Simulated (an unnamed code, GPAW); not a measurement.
# Accuracy in the optics of YCl (model structure)

Aim: to see which settings the spectrum of YCl (model structure) depends on. The structure is a model built here, which may or may not match a known phase. The cell is first relaxed with the unnamed code.

Program: GPAW 26.7.0. Level of theory: DFT, LDA, plane-wave PAW (GPAW data sets), scalar-relativistic, RPA, optical limit. Results are calculated unless marked as measured.

### 1. Set-up

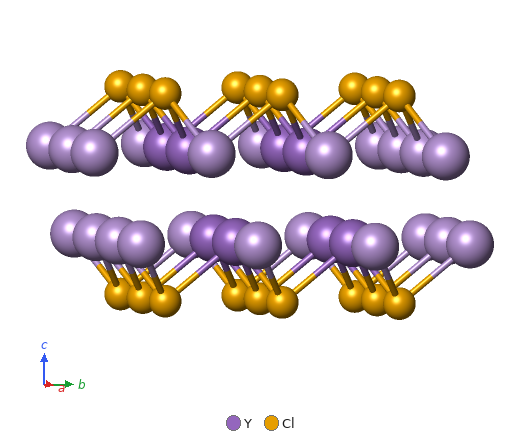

The starting structure, seen from the side, with the c axis up (yttrium purple, chlorine orange). 2×2×1 cells are drawn. Some periodic images of atoms are drawn too.

The cell holds 4 atoms: 2 Y and 2 Cl. Its edges and angles: a = 3.703 Å, b = 3.703 Å, c = 36.171 Å, α = 90.0°, β = 90.0°, γ = 60.0°. All Sc replaced by Y in a single layer of ScCl. Vacuum lies along c. The height across the vacuum is the one that the program set for its solve, not the one typed.

Structure file:

```cif
data_structure
_symmetry_space_group_name_H-M 'P 1'
_symmetry_Int_Tables_number 1
_cell_length_a 3.7028
_cell_length_b 3.7028
_cell_length_c 36.1707
_cell_angle_alpha 90.000
_cell_angle_beta 90.000
_cell_angle_gamma 60.000
_cell_volume 429.49
loop_
_atom_site_label
_atom_site_type_symbol
_atom_site_fract_x
_atom_site_fract_y
_atom_site_fract_z
_atom_site_occupancy
Y1 Y 0.66667 0.66667 0.26434 1
Y2 Y 0.33333 0.33333 0.33840 1
Cl3 Cl 0.00000 0.00000 0.21587 1
Cl4 Cl 0.00000 0.00000 0.38687 1
```

### 2. Relaxation

The structure was built or cut out here, so it is relaxed before any spectrum is computed.

This step: DFT, LDA, plane-wave PAW, default files, scalar-relativistic, relaxation (unnamed code).

File input.yaml:

```yaml
crystal:
  lattice:
    - [3.7028308812, 0.0, 0.0]
    - [1.8514154406, 3.206745609, 0.0]
    - [0.0, 0.0, 21.801412]
  atoms:
    - { symbol: "Y", position: [0.6666666667, 0.6666666667, 0.43856383] }
    - { symbol: "Y", position: [0.3333333333, 0.3333333333, 0.56143617] }
    - { symbol: Cl, position: [0.0, 0.0, 0.35814385] }
    - { symbol: Cl, position: [0.0, 0.0, 0.64185615] }
  periodic: [true, true, false]
kpoints:
  mp_grid: { grid: [7, 7, 1] }
scf:
  occupations: { method: fermi_dirac, width: 0.05 }
hamiltonian:
  xc: lda
output:
  forces: true
  stress: true
relax:
  f_tol: 0.02
  max_steps: 50
  cell: {}
```

On the command line:

```sh
> dft run input.yaml --threads 1 --pin off --max-ram 4096MiB --backend cpu --events-out ev --progress --plain --runs-dir out
```

Numbers of over 12 decimals in the logs are rounded to 6 here.

What it wrote:

```text
[...]
F+E_penalty+E_count = -9585.16822090 eV   max|allowed force component| = 6.331e-4 eV/Å   (the final SCF, on the basis selected at the relaxed cell)
  cell:  # Å, volume = 408.8837 Å³
    - [3.612904, 0.0, 0.0]
    - [1.806452, 3.128866, 0.0]
    - [0.0, 0.0, 36.170657]
  atoms:
    - { symbol: Y, position: [0.666667, 0.666667, 0.262811] }
    - { symbol: Y, position: [0.333333, 0.333333, 0.339926] }
    - { symbol: Cl, position: [0, 0, 0.214843] }
    - { symbol: Cl, position: [0, 0, 0.387894] }
[key lines of the parts left out:]
SCF converged after 5 iterations
Free energy (F): -9585.168221 eV
Fermi energy:    -4.914252 eV
P = ½ c Tr σ = -0.0033 N/m
```

Run time: 30 s. Hardware: 1 thread of Arm Neoverse V2, shared host; peak memory 0.48 GiB.

With the open boundary the program solves in a cell lengthened to 36.2 Å along the normal; volumes below are of that cell.

The steps of the relaxation:

| step | energy less that of the first step (eV) | largest force component (eV/Å) | volume (Å³) |
| --- | --- | --- | --- |
| 1 | 0.0000 | 0.7196 | 429.49 |
| 2 | 0.0830 | 1.1507 | 420.92 |
| 3 | -0.0672 | 0.0996 | 414.36 |
| 4 | -0.0716 | 0.0815 | 412.04 |
| 5 | -0.0732 | 0.0067 | 409.23 |
| 6 | -0.0732 | 0.0006 | 408.88 |
| 7* | -0.0731 | 0.0006 | 408.88 |

Relaxation steps marked * repeat the geometry before them on a plane-wave basis chosen anew for their cell, so energy and pressure can jump there. Relaxation step 2 was tried and not accepted.

Forces are held to the 12 operations that the run works with; a distortion that breaks them can't arise in this run.

| cell as run | before | after | change |
| --- | --- | --- | --- |
| a (Å) | 3.703 | 3.613 | -2.4 % |
| b (Å) | 3.703 | 3.613 | -2.4 % |

The atoms that moved most (Å, along periodic axes as changes of fractional coordinates times the final cell, across vacuum about the mean position):

| atom | dx | dy | dz | length |
| --- | --- | --- | --- | --- |
| Y1 | 0.000 | 0.000 | -0.055 | 0.055 |
| Y2 | 0.000 | 0.000 | 0.055 | 0.055 |
| Cl3 | 0.000 | 0.000 | -0.037 | 0.037 |
| Cl4 | 0.000 | 0.000 | 0.037 | 0.037 |

The relaxed structure:

```xyz
4
Lattice="3.6129 0.0000 0.0000 1.8065 3.1289 0.0000 0.0000 0.0000 36.1707" Properties=species:S:1:pos:R:3
Y     3.6129    2.0859    9.5061
Y     1.8065    1.0430   12.2953
Cl    0.0000    0.0000    7.7710
Cl    0.0000    0.0000   14.0304
```

The relaxation ends with a largest force component of 6.3e-4 eV/Å.

### 3. Ground state

First the ground state: is it a metal or has it a gap?

This step: DFT, LDA, plane-wave PAW (GPAW data sets), scalar-relativistic, ground state (GPAW 26.7.0).

The cell differs from the one that the last finished run ended in (c 36.171 → 21.801 Å).

File gs.py:

```python
from ase import Atoms
from ase.dft.bandgap import bandgap
from gpaw import GPAW, PW, FermiDirac

atoms = Atoms(['Y', 'Y', 'Cl', 'Cl'],
              cell=[[3.612903756898, -0.000000000029, 0.000000000000],
                    [1.806451878474, 3.128866434887, 0.000000000000],
                    [0.000000000000, 0.000000000000, 21.801412000000]],
              scaled_positions=[[0.666666666667, 0.666666666667, 0.436029701800],
                                [0.333333333333, 0.333333333333, 0.563970298200],
                                [0.000000000000, 1.000000000000, 0.356446126000],
                                [1.000000000000, 0.000000000000, 0.643553874000]],
              pbc=[True, True, False])
atoms.calc = GPAW(mode=PW(400), xc='LDA', kpts={'size': (7, 7, 1), 'gamma': True},
                  occupations=FermiDirac(0.05), maxiter=150, txt='gs.txt')
print('energy (eV)', atoms.get_potential_energy())
print('Fermi level (eV)', atoms.calc.get_fermi_level())
print('valence electrons', atoms.calc.get_number_of_electrons())
print('gap (eV)', bandgap(atoms.calc, output=None)[0])
print('direct gap (eV)', bandgap(atoms.calc, direct=True, output=None)[0])
atoms.calc.write('gs.gpw')
```

On the command line:

```sh
> OMP_NUM_THREADS=1 python gs.py
```

What it wrote:

```text
__  _  _
 | _ |_)|_||  |
 |__||  | ||/\| - 26.7.0

Versions:
  Python: 3.12.14
  ASE:    3.29.0
  Numpy:  2.5.5
  Scipy:  1.18.1
  Libxc:  7.0.0

Input parameters:
  mode=PW(ecut=400.0),
  kpts=MonkhorstPack(size=(7, 7, 1), gamma=True),
  maxiter=150,
  occupations=Occupations(name='fermi-dirac', width=0.05, fixmagmom=False),
  xc=XC(name='LDA')

Diagonalizing LCAO Hamiltonian
Converting LCAO to pw mode

           Cl

[...]
|          0 |       -42.895 |     2.000 |
|        ... |               |           |
|         10 |        -5.994 |     2.000 |
|         11 |        -5.754 |     2.000 |
[...]
|         24 |         2.760 |     0.000 |
|         25 |         2.914 |     0.000 |

No gap
No difference between direct/indirect transitions
vacuum-level: 4.529  # V

--- standard output ---
energy (eV) -20.847790
Fermi level (eV) -0.384979
valence electrons 36.0
gap (eV) 0.0
direct gap (eV) 0.0
[key lines of the parts left out:]
Converged in 9 steps
Free energy:     -20.874063
dipole moment: (-40.596788, -23.438566, 0.000031)  # |e|*Ang
```

Read-outs, printed or worked out from the files:

| Quantity | Value |
| --- | --- |
| energy | -20.85 eV |
| Fermi energy | -0.3850 eV |
| electrons | 36 |

There are states at the Fermi level within the smearing, so the occupations stay smeared and the carriers get a Drude term.

### 4. Bands for the response

The response needs many more empty bands than the density does.

This step: DFT, LDA, plane-wave PAW (GPAW data sets), scalar-relativistic, bands at fixed density (GPAW 26.7.0).

File nscf.py:

```python
from ase.dft.bandgap import bandgap
from gpaw import GPAW, FermiDirac

calc = GPAW('gs.gpw').fixed_density(kpts={'size': (24, 24, 1), 'gamma': True}, nbands=68, convergence={'bands': 62},
                                    occupations=FermiDirac(0.05), txt='nscf.txt')
print('gap (eV)', bandgap(calc, output=None)[0])
print('direct gap (eV)', bandgap(calc, direct=True, output=None)[0])
print('top band over the Fermi level (eV)', min(calc.get_eigenvalues(kpt=k)[61] for k in range(len(calc.get_ibz_k_points()))) - calc.get_fermi_level())
calc.write('full.gpw', mode='all')
```

On the command line:

```sh
> OMP_NUM_THREADS=1 python nscf.py
```

What it wrote:

```text
Diagonalizing LCAO Hamiltonian
Converting LCAO to pw mode
convergence criteria:
- Maximum integral of absolute [eigenst]ate change: 4e-08 eV^2 / valence electron
maximum number of iterations: 150

SCF iterations
|iter     |      energy | eigst |  dens |
|iter:   1||             | +3.21 |       |
|iter:   2||             | +2.00 |       |
|iter:   3||             | +1.08 |       |
[...]
|iter:  20||             | -7.18 |       |
|iter:  21||             | -7.29 |       |
|iter:  22||             | -7.45c|       |
SCF steps: 22
  __  _  _
 | _ |_)|_||  |
 |__||  | ||/\| - 26.7.0

Versions:
  Python: 3.12.14
  ASE:    3.29.0
  Numpy:  2.5.5
  Scipy:  1.18.1
  Libxc:  7.0.0

Input parameters:
  mode=PW(ecut=400.0),
  convergence={'bands': 62},
  gpts=array([ 18,  18, 105]),
  kpts=MonkhorstPack(size=(24, 24, 1), gamma=True),
  maxiter=150,
  nbands=68,
  occupations=Occupations(name='fermi-dirac', width=0.05, fixmagmom=False),
  parallel={},
  xc=XC(name='LDA')

--- standard output ---
gap (eV) 0.0
direct gap (eV) 0.0
top band over the Fermi level (eV) 16.230445
```

### 5. Dielectric function, RPA

Transitions between filled and empty bands, summed over the zone, give the optical response, so mesh, band count and broadening shape it.

The induced potential is part of this response.

This step: DFT, LDA, plane-wave PAW (GPAW data sets), scalar-relativistic, RPA, optical limit (GPAW 26.7.0).

File df.py:

```python
from gpaw.response.df import DielectricFunction

df = DielectricFunction('full.gpw', frequencies={'type': 'nonlinear', 'domega0': 0.03, 'omega2': 8},
                        ecut=80,
                        eta=0.1,
                        nbands=62,
                        truncation='2D',
                        rate=0.03,
                        txt='df.txt')
for direction in ['x', 'z']:
    df.get_polarizability(xc='RPA', direction=direction, filename=f'df_{direction}.csv')
```

On the command line:

```sh
> OMP_NUM_THREADS=1 python df.py
```

What it wrote:

```text
Using integrator: PointIntegrator
NonLinearFrequencyDescriptor(from 0.000 to 62.066 eV, 492 points)
Nonperiodic BCs:  [False False  True]
Using integrator: PointIntegrator
NonLinearFrequencyDescriptor(from 0.000 to 62.066 eV, 492 points)
Nonperiodic BCs:  [False False  True]
Using integrator: PointIntegrator

Calculating chi0 body with:
    Ground state adapter containing:
    Number of spins: 1
    Number of kpoints: 576
    Number of irreducible kpoints: 61
    Number of completely occupied states: 16
    Number of partially occupied states: 19

[...]
Integral kind: spectral function wings

Calculating drude chi0 with:
    Number of frequency points:492
    Plasma frequency decay rate: 0.03 eV

    Ground state adapter containing:
    Number of spins: 1
    Number of kpoints: 576
    Number of irreducible kpoints: 61
    Number of completely occupied states: 16
    Number of partially occupied states: 19

Symmetries of q_c:
    Direct symmetries (Uq -> q): 12
    Indirect symmetries (TUq -> q): 0
In total 12 allowed symmetries.

61 groups of equivalent kpoints. 89.409722% reduction.

Integral kind: intraband
Plasma frequency:
[[0.92+0.j 0.  +0.j 0.  +0.j]
 [0.  +0.j 0.92+0.j 0.  +0.j]
 [0.  +0.j 0.  +0.j 0.01-0.j]]
```

This step gave:

* strongest absorbance peak: 5.659 eV
* peak absorbance: 12.63 %

The absorbance of the free sheet, E ∥ x has structure finer than the step of the table below, so its rows give means over 1 eV, whole bins alone (the curve runs from 0.305 to 16.1 eV). Peaks (eV: height): 3.1: 9.80, 5.7: 12.6, 9.3: 10.7, 13.3: 7.70.

Absorbance of the free sheet, E ∥ x against photon energy; means over each step:

| photon energy (eV) | absorbance of the free sheet, E ∥ x (%) |
| --- | --- |
| 1 | 2.37 |
| 2 | 2.86 |
| 3 | 8.58 |
| 4 | 4.39 |
| 5 | 7.29 |
| 6 | 10.9 |
| 7 | 8.40 |
| 8 | 8.63 |
| 9 | 10.1 |
| 10 | 9.14 |
| 11 | 8.69 |
| 12 | 6.21 |
| 13 | 6.62 |
| 14 | 6.91 |
| 15 | 6.05 |

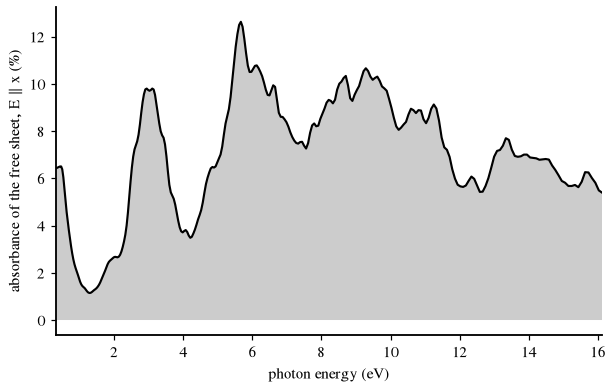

Absorbance of the free sheet, E ∥ x, plotted against photon energy.

### 6. Tetrahedron sum

Tetrahedron integration interpolates energies linearly between mesh points.

df.py: that of step 5 with these lines changed.

```diff
@@ -7,5 +7,6 @@
                         truncation='2D',
+                        integrationmode='tetrahedron integration',
                         rate=0.03,
                         txt='df.txt')
-for direction in ['x', 'z']:
+for direction in ['x']:
     df.get_polarizability(xc='RPA', direction=direction, filename=f'df_{direction}.csv')
```

On the command line:

```sh
> OMP_NUM_THREADS=1 python df.py
```

What it wrote:

```text
Using integrator: TetrahedronIntegrator
NonLinearFrequencyDescriptor(from 0.000 to 62.066 eV, 492 points)
Nonperiodic BCs:  [False False  True]
Using integrator: TetrahedronIntegrator
NonLinearFrequencyDescriptor(from 0.000 to 62.066 eV, 492 points)
Nonperiodic BCs:  [False False  True]
Using integrator: TetrahedronIntegrator

Calculating chi0 body with:
    Ground state adapter containing:
    Number of spins: 1
    Number of kpoints: 576
    Number of irreducible kpoints: 61
    Number of completely occupied states: 16
    Number of partially occupied states: 19

[...]
In total 12 allowed symmetries.

61 groups of equivalent kpoints. 89.409722% reduction.

Calculating drude chi0 with:
    Number of frequency points:492
    Plasma frequency decay rate: 0.03 eV

    Ground state adapter containing:
    Number of spins: 1
    Number of kpoints: 576
    Number of irreducible kpoints: 61
    Number of completely occupied states: 16
    Number of partially occupied states: 19

Symmetries of q_c:
    Direct symmetries (Uq -> q): 12
    Indirect symmetries (TUq -> q): 0
In total 12 allowed symmetries.

61 groups of equivalent kpoints. 89.409722% reduction.

Plasma frequency:
[[0.92-0.j 0.  +0.j 0.  -0.j]
 [0.  +0.j 0.92-0.j 0.  +0.j]
 [0.  +0.j 0.  +0.j 0.  +0.j]]
```

Read-outs, printed or worked out from the files:

| Item | Value |
| --- | --- |
| strongest absorbance peak | 5.667 eV |
| peak absorbance | 12.07 % |

The tetrahedron sum gives smoother curves; where it departs from the point sum, at least one of the two isn't converged on this mesh.

The runs together. Table of absorbance of the free sheet by photon energy; read off at these points:

| photon energy (eV) | base run (%) | tetrahedron sum (%) |
| --- | --- | --- |
| 0.50 | 6.30 | 6.94 |
| 1.00 | 1.66 | 1.84 |
| 1.50 | 1.38 | 1.44 |
| 2.00 | 2.66 | 2.77 |
| 2.50 | 6.33 | 6.50 |
| 3.00 | 9.72 | 9.68 |
| 3.10 | 9.80 | 9.81 |
| 3.50 | 7.05 | 7.32 |
| 4.00 | 3.74 | 3.80 |
| 4.50 | 4.58 | 4.73 |
| 5.00 | 6.74 | 6.91 |
| 5.50 | 11.4 | 11.3 |
| 5.66 | 12.6 | 12.1 |
| 6.00 | 10.6 | 11.0 |
| 6.50 | 9.53 | 10.1 |
| 7.00 | 8.32 | 7.69 |
| 7.50 | 7.37 | 6.95 |
| 8.00 | 8.64 | 8.11 |
| 8.50 | 9.94 | 9.80 |
| 8.70 | 10.3 | 9.82 |
| 9.00 | 9.66 | 9.26 |
| 9.28 | 10.6 | 10.7 |
| 9.50 | 10.2 | 10.2 |
| 10.00 | 9.12 | 9.07 |
| 10.50 | 8.62 | 8.84 |
| 11.00 | 8.40 | 8.58 |
| 11.25 | 9.12 | 9.17 |
| 11.50 | 7.61 | 7.85 |
| 12.00 | 5.68 | 5.76 |
| 12.50 | 5.71 | 5.70 |
| 13.00 | 6.92 | 7.32 |
| 13.50 | 7.27 | 7.77 |
| 14.00 | 6.94 | 6.82 |
| 14.50 | 6.81 | 6.25 |
| 15.00 | 5.85 | 5.71 |
| 15.50 | 5.77 | 5.77 |
| 16.00 | 5.59 | 5.65 |

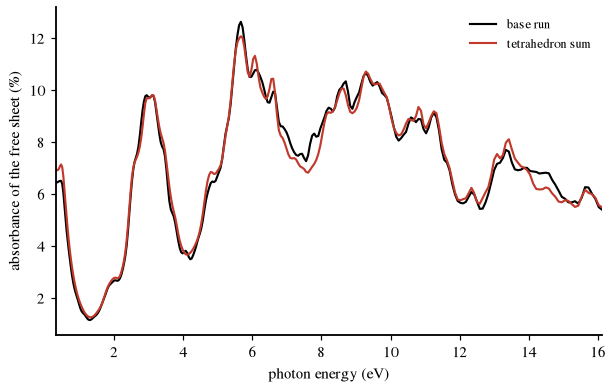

Absorbance of the free sheet against photon energy.

The strongest peak hardly moves (5.659 to 5.667 eV).

### 7. A changed input

In this try the input is made faulty on purpose, to show what that does.

df.py: that of step 6 with these lines changed.

```diff
@@ -5,5 +5,4 @@
                         eta=0.1,
-                        nbands=62,
+                        nbands=122,
                         truncation='2D',
-                        integrationmode='tetrahedron integration',
                         rate=0.03,
```

On the command line:

```sh
> OMP_NUM_THREADS=1 python df.py
```

What it wrote:

```text

--- standard output ---
[traceback left out]
AssertionError: (122, 68)
```

The run ended with an error.

The fault put into the input: more bands than the ground-state file holds.

The cure is to go back to the base run's input.

### 8. Local-field cutoff, 20 eV

Local fields come from the short-wavelength part of the response; the cutoff sets how many plane waves describe it.

File df.py:

```python
from gpaw.response.df import DielectricFunction

df = DielectricFunction('full.gpw', frequencies={'type': 'nonlinear', 'domega0': 0.03, 'omega2': 8},
                        ecut=20,
                        eta=0.1,
                        nbands=62,
                        truncation='2D',
                        rate=0.03,
                        txt='df.txt')
for direction in ['z']:
    df.get_polarizability(xc='RPA', direction=direction, filename=f'df_{direction}.csv')
```

On the command line:

```sh
> OMP_NUM_THREADS=1 python df.py
```

What it wrote:

```text
Using integrator: PointIntegrator
NonLinearFrequencyDescriptor(from 0.000 to 62.066 eV, 492 points)
Nonperiodic BCs:  [False False  True]
Using integrator: PointIntegrator
NonLinearFrequencyDescriptor(from 0.000 to 62.066 eV, 492 points)
Nonperiodic BCs:  [False False  True]
Using integrator: PointIntegrator

Calculating chi0 body with:
    Ground state adapter containing:
    Number of spins: 1
    Number of kpoints: 576
    Number of irreducible kpoints: 61
    Number of completely occupied states: 16
    Number of partially occupied states: 19

[...]
Integral kind: spectral function wings

Calculating drude chi0 with:
    Number of frequency points:492
    Plasma frequency decay rate: 0.03 eV

    Ground state adapter containing:
    Number of spins: 1
    Number of kpoints: 576
    Number of irreducible kpoints: 61
    Number of completely occupied states: 16
    Number of partially occupied states: 19

Symmetries of q_c:
    Direct symmetries (Uq -> q): 12
    Indirect symmetries (TUq -> q): 0
In total 12 allowed symmetries.

61 groups of equivalent kpoints. 89.409722% reduction.

Integral kind: intraband
Plasma frequency:
[[0.92+0.j 0.  +0.j 0.  +0.j]
 [0.  +0.j 0.92+0.j 0.  +0.j]
 [0.  +0.j 0.  +0.j 0.01-0.j]]
```

The local-field cutoff is low, so local fields may not be converged.

(Continued in part 2 of 2.)

[Machine, clock and banner lines and Python warnings are left out of the logs.]

[Logs are printed without paths, hosts, clocks, repeated set-up lines and the standing remarks that a program may print on its own settings, such as how far it seeks lower states.]

[Hosts, paths, dates, database ids (printed as entryN), source tags and the programs' standing remarks are cut or masked in the printed files.]
